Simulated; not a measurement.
# Structure of ZnAu

ZnAu in the cubic space group Pm3̄m, with a = 3.090 Å. Cell and atoms were relaxed with PBEsol with D3(BJ) dispersion.

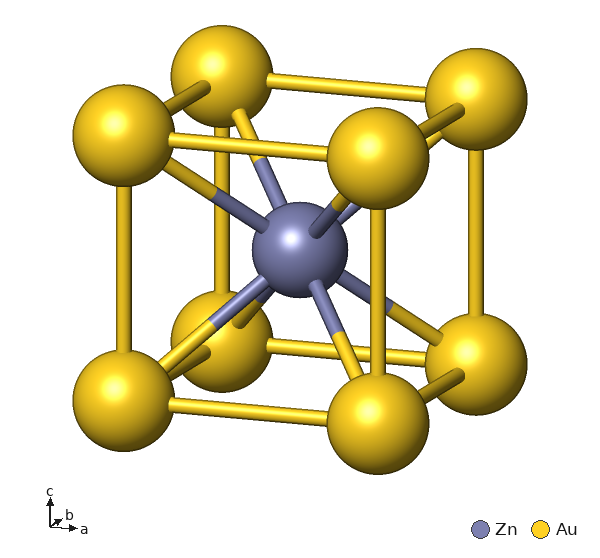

The picture shows more atoms than one cell owns: a corner is shared by eight cells, an edge by four and a face by two. That gives:

```
element        place  drawn  share of each  atoms
     Zn       inside      1              1      1
     Au  at a corner      8            1/8      1
```

So the cell holds 1 Zn and 1 Au, which is one formula unit of ZnAu.

Its volume is 29.50 Å³ and the atoms in it weigh 262.35 u, so the density is 262.35 × 1.6605 / 29.50 = 14.77 g/cm³.

The run (cell relaxation, PBEsol+D3(BJ), ZnAu, 2 atoms, k-mesh 12×12×12, cutoff 420 eV) took 4.7 s on 4 threads of Arm Neoverse V1, shared host.
